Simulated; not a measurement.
# Atoms in HfNCl

HfNCl in the trigonal space group R3̄m; a = 3.599 Å and c = 30.786 Å. Cell and atoms were relaxed with PBE.

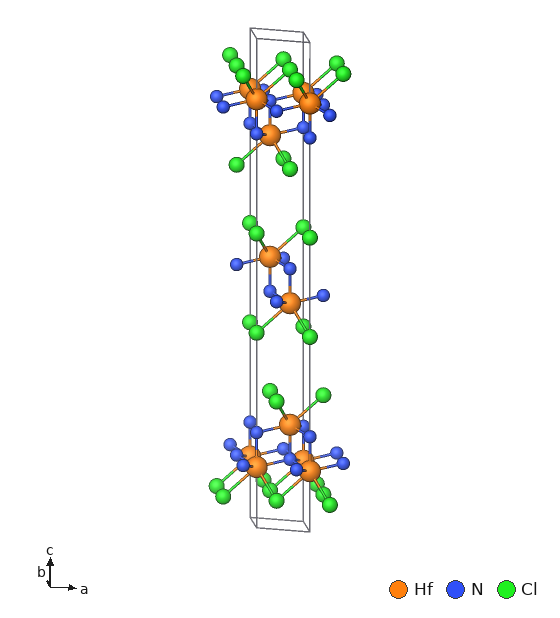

Thin lines mark the conventional cell. Atoms beyond the cell are drawn where they complete the neighbours of those inside.

**How many Cl or N atoms surround each Hf, and how far away?** Four N and three Cl, four at 2.12–2.17 Å and three at 2.76 Å.

**And seen from N: to which atoms is it bound?** To four Hf.

**And seen from Cl: to which atoms is it bound?** To three Hf.

Run time: 81 s on 8 threads of Intel Xeon at 2.70GHz, shared host (cell relaxation, PBE, HfNCl, 6 atoms, k-mesh 9×9×9, cutoff 420 eV).
